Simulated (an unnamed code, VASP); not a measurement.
## Cross-check of Rb2PdC2 between VASP and the unnamed code

Aim: how closely do two programs agree when they are given the same cell, functional and k mesh?

Calculated with the unnamed code; plane waves, with VASP 6.6.1 beside it; relaxation of cell and atoms at PBEsol.

## 1. The structure

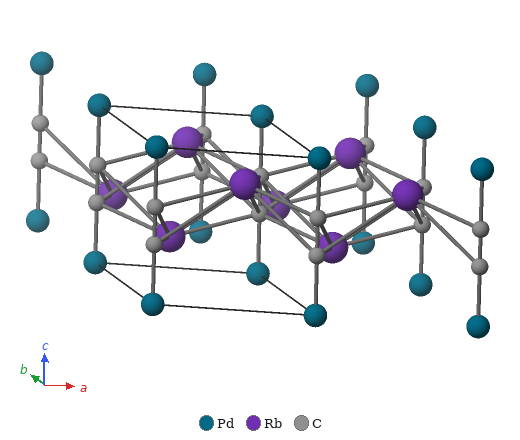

Start, viewed slightly off an axis; palladium blue, rubidium purple, carbon grey. 2×2×1 cells are drawn. Some periodic images of atoms are drawn too.

Coordinates:

```cif
data_structure
_symmetry_space_group_name_H-M 'P-3m1'
_symmetry_Int_Tables_number 164
_cell_length_a 5.3581
_cell_length_b 5.3581
_cell_length_c 5.2888
_cell_angle_alpha 90.000
_cell_angle_beta 90.000
_cell_angle_gamma 120.000
_cell_volume 131.50
loop_
_atom_site_label
_atom_site_type_symbol
_atom_site_symmetry_multiplicity
_atom_site_Wyckoff_symbol
_atom_site_fract_x
_atom_site_fract_y
_atom_site_fract_z
_atom_site_occupancy
Pd1 Pd 1 a 0.00000 0.00000 0.00000 1
Rb1 Rb 2 d 0.66667 0.33333 0.72250 1
C1 C 2 c 0.00000 0.00000 0.61910 1
```

## 2. The unnamed code: relaxation of cell and atoms, PBEsol

The unnamed code runs on its default PAW (the set named soft_2) files.

The relaxed volume is the usual yardstick between codes: its relative difference is about their pressure difference at one cell divided by the bulk modulus.

input.yaml

```yaml
crystal:
  lattice:
    - [5.3581, 0.0, 0.0]
    - [-2.67905, 4.640250716, 0.0]
    - [0.0, 0.0, 5.2888]
  atoms:
    - { symbol: Pd, position: [0.0, 0.0, 0.0] }
    - { symbol: Rb, position: [0.6666666667, 0.3333333333, 0.7225] }
    - { symbol: Rb, position: [0.3333333333, 0.6666666667, 0.2775] }
    - { symbol: C, position: [0.0, 0.0, 0.6191] }
    - { symbol: C, position: [0.0, 0.0, 0.3809] }
hamiltonian:
  xc: pbesol
  pseudopotentials: { kind: paw }
kpoints:
  mp_grid: { grid: [4, 4, 4] }
scf:
  occupations: { method: gaussian, width: 0.1 }
relax:
  f_tol: 0.01
  max_steps: 60
  cell: { stress_tol: 0.05 }
output:
  forces: true
  stress: true
```

Command:

```sh
> dft run input.yaml --threads 4 --pin off --max-ram 9216MiB --backend cpu --events-out ev --progress --plain --runs-dir out
```

Numbers of over 12 decimals in the logs are rounded to 6 here.

The log of the run:

```text
Engine: dft, aarch64-unknown-linux-gnu
Pseudopotentials: kind: paw
Pseudopotential: Pd, paw, valence charge 18, recommended cutoff 420 eV (normal), Pd.paw
Pseudopotential: Rb, paw, valence charge 9, recommended cutoff 420 eV (normal), Rb.paw
Pseudopotential: C, paw, valence charge 4, recommended cutoff 420 eV (normal), C.paw
Functional definition: PBEsol
  exchange = pbesol_x
  correlation = pbesol_c
Crystal: 5 atoms, lattice volume = 131.495 Å³
Basis set: ecut = 420 eV, 2567 PW (Γ), exchange–correlation on 72×72×72 points (8 copies of the dense FFT grid, shifted against one another)
Bands: 27, of which v1, the nominal top of the filled ones, is band 22 counted from 1 (21 counted from 0)
Symmetry: 12 space group operations
Space group: P-3m1 (ITA 164), of the structure as read, at distance tolerance 5.1e-5 Å
k-points: 13 of 64
Non-local potential: Pd, projectors of the file, l = 0: 2, l = 1: 2, l = 2: 2, l = 3: 1
Non-local potential: Rb, projectors of the file, l = 0: 3, l = 1: 2, l = 2: 2
Non-local potential: C, projectors of the file, l = 0: 2, l = 1: 2, l = 2: 1
PAW form: soft (Blöchl's): semilocal exchange-correlation on the pseudo side does not see the compensation charge
PAW frozen core: Pd, regenerated for the run's functional, and the local potential with it (the file was generated under x = pbe(κ = 0.804, μ = 0.219515), c = pbe(β = 0.066725))
PAW frozen core: Rb, regenerated for the run's functional, and the local potential with it (the file was generated under x = pbe(κ = 0.804, μ = 0.219515), c = pbe(β = 0.066725))
PAW frozen core: C, regenerated for the run's functional, and the local potential with it (the file was generated under x = pbe(κ = 0.804, μ = 0.219515), c = pbe(β = 0.066725))
PAW one-centre angular grid: Pd, 590 points (default); XC on 64 Gauss nodes
PAW one-centre angular grid: Rb, 110 points (default); XC on 64 Gauss nodes
PAW one-centre angular grid: C, 110 points (default); XC on 64 Gauss nodes
Initial density: superposition of atomic densities (neutral atoms: chi_scale 0, normalization atom), corrected by the library's trained network
Initial wavefunctions: pseudopotential atomic-orbital guess
Functional: x = pbesol(κ = 0.804, μ = 0.123457), c = pbesol(β = 0.046)
SCF iter   1: F=—  HF=-13833.602815 eV  |F-HF|=—  |Δ(HF+E_count)|=         —  Δρ=5.40e-3  dr2=5.67e-2  ethr=1.77e-3  ⟨swp⟩=6.2  Hψ=1604  notcnv=0
preconditioner: auto → Resta (q_TF=auto, 2.273 Å⁻¹)  ε∞=4.3  [insulator: Δε(μ)=1.442 eV  Ē_g=10.016 eV  σ=0.100 eV  W_gap=1.00  n_scr=20 (ndim 8)  ℏωp=18.3 eV  f_vac=0.123  D(μ)=0.00/eV (n_scr^D=0)  ε∞_Penn≈4.3]
SCF iter   2: F=—  HF=-13833.592359 eV  |F-HF|=—  |Δ(HF+E_count)|=   1.05e-2  Δρ=2.25e-3  dr2=7.75e-3  ethr=1.29e-4  ⟨swp⟩=2.0  Hψ=573  notcnv=0  defer=1
SCF iter   3: F=—  HF=-13833.591515 eV  |F-HF|=—  |Δ(HF+E_count)|=   8.43e-4  Δρ=9.45e-4  dr2=1.77e-3  ethr=1.76e-5  ⟨swp⟩=2.0  Hψ=455  notcnv=0  defer=1
SCF iter   4: F=—  HF=-13833.591423 eV  |F-HF|=—  |Δ(HF+E_count)|=   9.25e-5  Δρ=3.54e-4  dr2=1.89e-4  ethr=4.02e-6  ⟨swp⟩=2.0  Hψ=402  notcnv=0  defer=1
SCF iter   5: F=—  HF=-13833.591500 eV  |F-HF|=—  |Δ(HF+E_count)|=   7.68e-5  Δρ=6.51e-5  dr2=1.02e-5  ethr=4.29e-7  ⟨swp⟩=2.1  Hψ=445  notcnv=0  defer=1
SCF iter   6: F=—  HF=-13833.591457 eV  |F-HF|=—  |Δ(HF+E_count)|=   4.33e-5  Δρ=2.20e-5  dr2=1.05e-6  ethr=2.31e-8  ⟨swp⟩=2.0  Hψ=530  notcnv=0  defer=1
SCF iter   7: F=-13833.591458 eV  HF=-13833.591458 eV  |F-HF|=1.36e-7  |Δ(HF+E_count)|=   1.47e-6  Δρ=5.10e-6  dr2=3.90e-8  ethr=2.27e-10  ⟨swp⟩=4.0  Hψ=1664  notcnv=0
SCF 1 converged in 7 iterations: F = -13833.591458 eV  dr2 = 3.90e-8
  greatest PAW one-centre occupation: 0.999 electrons in one spin orbital (limit 2), on the Pd atom at site 0 (counted from 0), in its partial waves of l = 0
relax step   1: F+E_penalty+E_count = -13833.59145812 eV  Δ(F+E_penalty+E_count) = +0.000e0 eV  max|allowed force component| = 9.974e-1 eV/Å  Δτ_max = 0.0000 Å  P = -0.641 GPa  Ω = 131.495 Å³  (7 SCF iters, dr2 threshold 1.00e-7 eV, accepted)
[...]
relax step   2: F+E_penalty+E_count = -13833.60739080 eV  Δ(F+E_penalty+E_count) = -1.593e-2 eV  max|allowed force component| = 2.781e-1 eV/Å  Δτ_max = 0.0072 Å  P = -0.167 GPa  Ω = 129.351 Å³  energy of the carried Pulay correction = +1.158e-3 eV  (6 SCF iters, dr2 threshold 5.00e-7 eV, accepted)
[...]
relax step   3: F+E_penalty+E_count = -13833.60910817 eV  Δ(F+E_penalty+E_count) = -1.717e-3 eV  max|allowed force component| = 1.742e-2 eV/Å  Δτ_max = 0.0072 Å  P = +0.033 GPa  Ω = 128.826 Å³  energy of the carried Pulay correction = +1.445e-3 eV  (5 SCF iters, dr2 threshold 5.00e-7 eV, accepted)
[...]
relax step   4: F+E_penalty+E_count = -13833.60906862 eV  Δ(F+E_penalty+E_count) = +3.955e-5 eV  max|allowed force component| = 1.610e-3 eV/Å  Δτ_max = 0.0020 Å  P = +0.003 GPa  Ω = 128.932 Å³  energy of the carried Pulay correction = +1.387e-3 eV  (6 SCF iters, dr2 threshold 1.90e-8 eV, accepted)
[...]
relax step   5: F+E_penalty+E_count = -13833.60779811 eV  Δ(F+E_penalty+E_count) = +1.271e-3 eV  max|allowed force component| = 7.876e-4 eV/Å  Δτ_max = 0.0000 Å  P = -0.010 GPa  Ω = 128.932 Å³  stress off target by 1.80e-2 GPa  SCF on the basis re-selected at this cell (its energy is not comparable with the rows above)  (5 SCF iters)
basis re-selected at this cell: Δ(F+E_penalty+E_count) = +1.271e-3 eV, ΔP = -0.013 GPa vs the last step (what re-selecting the basis moved, of the pressure what is left beyond the Pulay correction that the steps carried, after the strain that the cell walked since its last selection, with what the two solves' SCF thresholds leave and, on support functions, any second-order correction that the steps lacked; it is no m [...]
SCF converged after 5 iterations
Free energy (F): -13833.607798 eV
Harris-Foulkes:  -13833.607798 eV  (|F-HF|=4.00e-11)
Internal energy: -13833.607798 eV  (E = F + TS)
E sigma→0 (E₀):  -13833.607798 eV
Fermi energy:    6.259394 eV
--- Per-component energies (eV) ---
  E_band       = -520.875236
  E_kinetic    = 1074.985860
  E_local      = -4935.715889  (includes V_loc(G=0)·N_el)
  E_nonlocal   = 623.419384
  E_hartree    = 1868.309846
  E_xc         = -520.398205
  E_vxc        = -600.654186  (∫ρ·V_xc dr)
  E_paw        = -9013.672403  (= ΣΔE_a)
  E_vpaw       = -419.530284  (= ΣTr[D̂ρ^β])
  E_aug_tail   = 0.000213  (compensation charges beyond the density's cutoff)
  E_ewald      = -2931.128671
  E_core_change = 0.592067  (= ΣΔE_core)
  E_smearing   = -0.000000  (= −TS)
  E_closure    = 0.000000  (closes the sum)
  Σ components = -13833.607798   (vs F -13833.607798, Δ=0.00e0)
--- Forces (eV/Å), atoms counted from 1 ---
  atom   1  Pd     0.00000000     0.00000000     0.00000000
  atom   2  Rb     0.00000000    -0.00000000     0.00001113
  atom   3  Rb    -0.00000000     0.00000000    -0.00001113
  atom   4  C      0.00000000    -0.00000000    -0.00078764
  atom   5  C      0.00000000     0.00000000     0.00078764
  max |Σ_I F_I| component: 1.16e-18 eV/Å
--- Stress (GPa, compression-positive) ---
       -0.006004       0.000000       0.000000
       -0.000000      -0.006004       0.000000
        0.000000       0.000000      -0.018005
  P = ⅓ Tr σ = -0.0100 GPa (-0.100 kbar)
--- Relaxed structure (4 steps of the walk, 4 accepted, 1 SCFs on fresh bases) ---
  F+E_penalty+E_count = -13833.60779811 eV   max|allowed force component| = 7.876e-4 eV/Å   (the final SCF, on the basis selected at the relaxed cell)
  cell:  # Å, volume = 128.9316 Å³
    - [5.328841, 0, 2.807492313134172e-18]
    - [-2.664420, 4.614911, -1.403746156567088e-18]
    - [2.77118108018362e-18, 0, 5.242799]
  atoms:
    - { symbol: Pd, position: [0, 0, 0] }
    - { symbol: Rb, position: [0.666667, 0.333333, 0.721463] }
    - { symbol: Rb, position: [0.333333, 0.666667, 0.278537] }
    - { symbol: C, position: [0, 0, 0.621063] }
    - { symbol: C, position: [0, 0, 0.378937] }
```

Run time: 4.3 s. Hardware: 4 threads of Arm Neoverse V2, shared host; peak memory 0.42 GiB; 13 s of CPU time.

## 3. VASP: relaxation of cell and atoms, PBEsol

The same cell, functional, mesh and smearing now go to VASP, with its own data sets and cutoff.

Lines of VASP's logs that name or quote its potential files are left out.

INCAR

```
SYSTEM = Rb2PdC2
PREC = Accurate
ENCUT = 520
EDIFF = 1E-06
NELM = 120
ISMEAR = 0
SIGMA = 0.1
LREAL = .FALSE.
ALGO = Normal
GGA = PS
NBANDS = 22
LORBIT = 11
LWAVE = .FALSE.
LCHARG = .FALSE.
KPAR = 3
IBRION = 2
NSW = 40
ISIF = 3
EDIFFG = -0.02
POTIM = 0.4
```

POSCAR

```
Rb2PdC2
1.0
    5.3581000000      0.0000000000      0.0000000000
   -2.6790500000      4.6402507160      0.0000000000
    0.0000000000      0.0000000000      5.2888000000
Pd Rb C
1 2 2
Direct
    0.0000000000      0.0000000000      0.0000000000
    0.6666666667      0.3333333333      0.7225000000
    0.3333333333      0.6666666667      0.2775000000
    0.0000000000      0.0000000000      0.6191000000
    0.0000000000      0.0000000000      0.3809000000
```

KPOINTS

```
Automatic mesh
0
Gamma
4 4 4
0 0 0
```

Potentials, in the order of the species: Pd, Rb_pv and C (PBE family, release 64).

Command:

```sh
> mpirun -np 3 vasp_std
```

The log of the run:

```text
[banner, memory and clock lines left out]
running    3 mpi-ranks, on    1 nodes
 distrk:  each k-point on    1 cores,    3 groups
 distr:  one band on    1 cores,    1 groups

 POSCAR found type information on POSCAR PdRbC
 POSCAR found :  3 types and       5 ions
|                                                                             |
|               ----> ADVICE to this user running VASP <----                  |
|                                                                             |
|     You enforced a specific xc type in the INCAR file but a different       |
|     [... a line on the potential file left out ...]
|     I HOPE YOU KNOW WHAT YOU ARE DOING!                                     |
|                                                                             |

 LDA part: xc-table for (Slater+PW92), standard interpolation
 POSCAR, INCAR and KPOINTS ok, starting setup
 FFT: planning ... GRIDC
 FFT: planning ... GRID_SOFT
 FFT: planning ... GRID
 WAVECAR not read
 entering main loop
       N       E                     dE             d eps       ncg     rms          rms(c)
DAV:   1     0.159415441802E+03    0.15942E+03   -0.13463E+04   572   0.124E+03
DAV:   2    -0.202900345146E+02   -0.17971E+03   -0.16890E+03   738   0.266E+02
DAV:   3    -0.309382242320E+02   -0.10648E+02   -0.10524E+02   716   0.560E+01
DAV:   4    -0.311410560024E+02   -0.20283E+00   -0.20253E+00   650   0.858E+00
DAV:   5    -0.311454062984E+02   -0.43503E-02   -0.43491E-02   694   0.132E+00    0.128E+01
DAV:   6    -0.271804434521E+02    0.39650E+01   -0.89742E+00   656   0.194E+01    0.638E+00
DAV:   7    -0.268482834010E+02    0.33216E+00   -0.31653E+00   698   0.103E+01    0.450E+00
DAV:   8    -0.267875119370E+02    0.60771E-01   -0.25375E-01   686   0.395E+00    0.223E+00
DAV:   9    -0.267692492263E+02    0.18263E-01   -0.52145E-02   644   0.148E+00    0.311E-01
DAV:  10    -0.267711157704E+02   -0.18665E-02   -0.59895E-03   716   0.490E-01    0.201E-01
DAV:  11    -0.267721328904E+02   -0.10171E-02   -0.15670E-03   692   0.216E-01    0.473E-02
DAV:  12    -0.267721653383E+02   -0.32448E-04   -0.29393E-04   686   0.107E-01    0.227E-02
DAV:  13    -0.267722122960E+02   -0.46958E-04   -0.81389E-05   614   0.533E-02    0.695E-03
DAV:  14    -0.267722153767E+02   -0.30807E-05   -0.80126E-06   726   0.187E-02    0.373E-03
DAV:  15    -0.267722158411E+02   -0.46434E-06   -0.35460E-06   656   0.112E-02
   1 F= -.26772216E+02 E0= -.26772216E+02  d E =-.267722E+02
[...]
2 F= -.26631418E+02 E0= -.26631418E+02  d E =0.140798E+00
[...]
3 F= -.26782664E+02 E0= -.26782664E+02  d E =-.104486E-01
[...]
4 F= -.26787481E+02 E0= -.26787481E+02  d E =-.481614E-02
 trial-energy change:   -0.004816  1 .order   -0.004587   -0.017934    0.008760
 step:   0.5735(harm=  0.5642)  dis= 0.00297  next Energy=   -26.788862 (dE=-0.620E-02)
 bond charge predicted
       N       E                     dE             d eps       ncg     rms          rms(c)
DAV:   1    -0.267927980591E+02   -0.53177E-02   -0.12480E-01   656   0.248E+00    0.444E-01
DAV:   2    -0.267899398520E+02    0.28582E-02   -0.16988E-02   656   0.106E+00    0.213E-01
DAV:   3    -0.267891551604E+02    0.78469E-03   -0.22546E-03   698   0.424E-01    0.116E-01
DAV:   4    -0.267888924248E+02    0.26274E-03   -0.61119E-04   698   0.160E-01    0.439E-02
DAV:   5    -0.267888882414E+02    0.41833E-05   -0.67072E-05   656   0.658E-02    0.166E-02
DAV:   6    -0.267888835919E+02    0.46496E-05   -0.11277E-05   692   0.283E-02    0.298E-03
DAV:   7    -0.267888836219E+02   -0.30015E-07   -0.55393E-07   376   0.494E-03
   5 F= -.26788884E+02 E0= -.26788884E+02  d E =-.621919E-02
 curvature:  -0.33 expect dE=-0.269E-04 dE for cont linesearch -0.246E-09
 trial: gam= 0.00134 g(F)=  0.116E-04 g(S)=  0.687E-04 ort = 0.432E-05 (trialstep = 0.787E+00)
 search vector abs. value=  0.804E-04
 reached required accuracy - stopping structural energy minimisation
```

From OUTCAR (step 3):

```text
ion  position               nearest neighbor table
   1  0.000  0.000  0.000-   4 2.01   5 2.01   2 3.42   3 3.42   3 3.42   2 3.42   2 3.42   3 3.42

  LATTYP: Found a hexagonal cell.
 ALAT       =     5.3581000000
 C/A-ratio  =     0.9870663108

 Subroutine GETGRP returns: Found 12 space group operations
 (whereof 12 operations were pure point group operations)

The static configuration has the point symmetry D_3d.

 Found     13 irreducible k-points:

   k-points           NKPTS =     13   k-points in BZ     NKDIM =     13   number of bands    NBANDS=     22

   dimension x,y,z NGX =    40 NGY =   40 NGZ =   40
   dimension x,y,z NGXF=    80 NGYF=   80 NGZF=   80

   ENCUT  =  520.0 eV  38.22 Ry    6.18 a.u.   9.96  9.96  9.83*2*pi/ulx,y,z

   NELECT =      32.0000    total number of electrons

 k-points in reciprocal lattice and weights: Automatic mesh
   0.00000000  0.00000000  0.00000000       0.016
   0.25000000  0.00000000  0.00000000       0.094
   0.50000000  0.00000000  0.00000000       0.047
   0.25000000  0.25000000  0.00000000       0.094
   0.00000000  0.00000000  0.25000000       0.031
   0.25000000  0.00000000  0.25000000       0.094
   0.00000000  0.25000000  0.25000000       0.094
   0.50000000  0.00000000  0.25000000       0.094
   0.25000000  0.25000000  0.25000000       0.188
   0.00000000  0.00000000  0.50000000       0.016
   0.25000000  0.00000000  0.50000000       0.094
   0.50000000  0.00000000  0.50000000       0.047
   0.25000000  0.25000000  0.50000000       0.094

 average (electrostatic) potential at core
       1 -79.4000       2 -14.4509       3 -14.4509       4 -53.7288       5 -53.7288

 E-fermi :   0.2518

 k-point     1 :       0.0000    0.0000    0.0000
  band No.  band energies     occupation
    ...
     12      -2.2192      2.00000
     13      -2.2192      2.00000
     14      -1.7116      2.00000
     15      -1.4016      2.00000
     16      -1.4016      2.00000
     17       3.4566      0.00000
     18       3.4885      0.00000
     19       4.7808      0.00000
     20       4.7808      0.00000
     21       4.9178      0.00000
    ...

 k-point     2 :       0.2500    0.0000    0.0000
  band No.  band energies     occupation
    ...
     12      -2.2382      2.00000
     13      -2.1886      2.00000
     14      -1.4311      2.00000
     15      -1.3813      2.00000
     16      -1.1924      2.00000
     17       2.5523      0.00000
     18       3.1436      0.00000
     19       4.2735      0.00000
     20       5.0847      0.00000
     21       5.2539      0.00000
    ...

 k-point     3 :       0.5000    0.0000    0.0000
  band No.  band energies     occupation
    ...
     12      -2.2575      2.00000
     13      -2.1582      2.00000
     14      -1.4903      2.00000
     15      -1.3669      2.00000
     16      -0.8007      2.00000
     17       2.0690      0.00000
     18       2.9419      0.00000
     19       3.9739      0.00000
     20       4.9396      0.00000
     21       5.3494      0.00000
    ...

  Total        0.0667197      0.0667197     -0.0018783      0.0000000      0.0000000     -0.0000000
  in kB        0.8202904      0.8202904     -0.0230934      0.0000000      0.0000000     -0.0000000
  external PRESSURE =       0.5391625 kB  Pullay stress =       0.0000000 kB

  energy-cutoff  :      520.00
  volume of cell :      130.32
      direct lattice vectors                 reciprocal lattice vectors
     5.357714159  0.000000000  0.000000000     0.186646762  0.107760558 -0.000000000
    -2.678857079  4.639916568 -0.000000000     0.000000000  0.215521117 -0.000000000
     0.000000000  0.000000000  5.242122743    -0.000000000  0.000000000  0.190762416

 POSITION                                       TOTAL-FORCE (eV/Angst)
 -----------------------------------------------------------------------------------
      0.00000      0.00000      0.00000        -0.000000      0.000000      0.000000
      2.67886      1.54664      3.78733        -0.000000     -0.000000     -0.012031
     -0.00000      3.09328      1.45480         0.000000      0.000000      0.012031
      0.00000      0.00000      3.25699        -0.000000     -0.000000     -0.002407
      2.67886      4.63992      1.98513         0.000000      0.000000      0.002407
 -----------------------------------------------------------------------------------
    total drift:                                0.000000     -0.000000     -0.000000

  FREE ENERGIE OF THE ION-ELECTRON SYSTEM (eV)
  ---------------------------------------------------
  free  energy   TOTEN  =       -26.7888836219 eV

  energy  without entropy=      -26.7888836219  energy(sigma->0) =      -26.78888362

 reached required accuracy - stopping structural energy minimisation

 total charge
# of ion       s       p       d       tot
------------------------------------------
    1        0.613   0.472   8.621   9.707
    2        0.094   6.038   0.094   6.227
    3        0.094   6.038   0.094   6.227
    4        0.907   1.587   0.000   2.495
    5        0.907   1.587   0.000   2.495
--------------------------------------------------
tot          2.616  15.723   8.810  27.150

[... 3 further parts left out ...]
```

## 4. Comparison

Known differences besides the PAW data sets themselves: both relaxations stop at a tolerance, which leaves soft axes loose, and VASP keeps its plane-wave basis; the data sets hold 44 valence electrons in the unnamed code (default PAW (the set named soft_2) files) and 32 in VASP; the cutoff is 420 eV in the unnamed code and 520 eV in VASP; the unnamed code makes its cores anew for this functional, VASP keeps those of its PBE data sets; VASP leaves aspherical gradient terms in its spheres out (LASPH is not set), the unnamed code keeps them; the unnamed code adds a Pulay correction to the stress that steers its cell, VASP none. Total energies have different zeros and are not compared.

The two programs side by side:

```csv
quantity,unnamed code,VASP,difference
volume (Å³),128.93,130.32,-1.06 %
"edge a after relaxation, in the typed setting (Å)",5.329,5.358,-0.54 %
"edge c after relaxation, in the typed setting (Å)",5.243,5.242,+0.01 %
```

The walks stopped with -0.01 GPa left in the unnamed code and 0.05 GPa in VASP; each walk ends within a tolerance, so the volume difference is uncertain by about these residues over the bulk modulus, most in soft cells.

## 5. Results

| Property | Result |
| --- | --- |
| difference in volume (relaxation of cell and atoms, PBEsol) | -1.1 % |

**Reading.** The difference in volume is -1.1 % (relaxation of cell and atoms, PBEsol), within the 1.2 % picked in this series as the mark of a large difference, as far as the stopping tolerances let one tell. How closely two codes agree says nothing of how well the functional describes the real material.

[Lines on the potential files, build, host, timing and source positions are cut from VASP's logs without a mark.]

[Logs are printed without paths, hosts, clocks, repeated set-up lines and the standing remarks that a program may print on its own settings, such as how far it seeks lower states.]

[Hosts, paths, dates, database ids (printed as entryN), source tags and the programs' standing remarks are cut or masked in the printed files.]
